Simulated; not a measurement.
# The band structure of CuCl

CuCl in the cubic space group F4̄3m, with a = 5.202 Å. These bands were calculated with the LDA functional (a plane-wave cutoff of 420 eV and 8 × 8 × 8 k-points). Dots are the computed points. Zero is the top of the valence band.

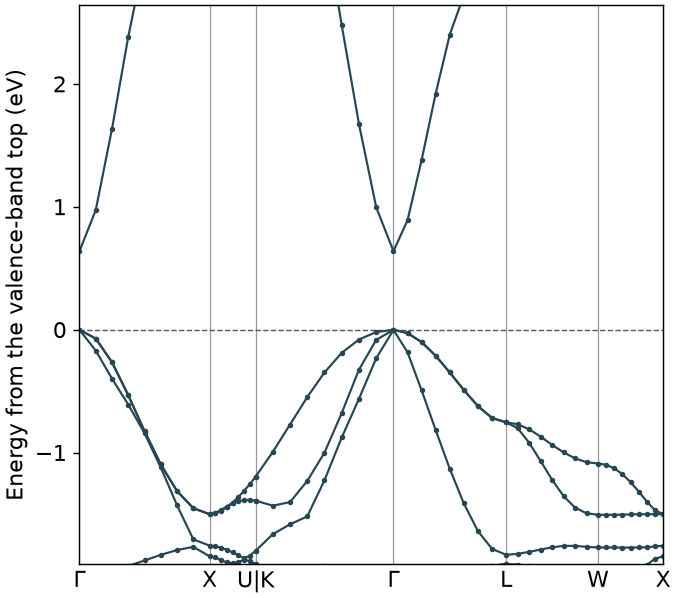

## Exercises

1. Where on the path does the valence band peak?
2. Where is the bottom of the conduction band?
3. Is the gap on this path direct, and how large is it?

## Answers

1. At Γ.
2. At Γ.
3. Direct, 0.64 eV.

Gaps from LDA tend to fall short of measured ones, often by a third or more.

Measured cost of the runs behind these results (LDA, CuCl, 2 atoms, k-mesh 8×8×8, cutoff 420 eV), all on 4 threads of Arm Neoverse V2, shared host:

| run | dense mesh | wall time |
| --- | --- | --- |
| SCF | – | 0.62 s |
| SCF, dense-mesh levels and bands, from a saved state | 22×22×22 | 3.9 s |
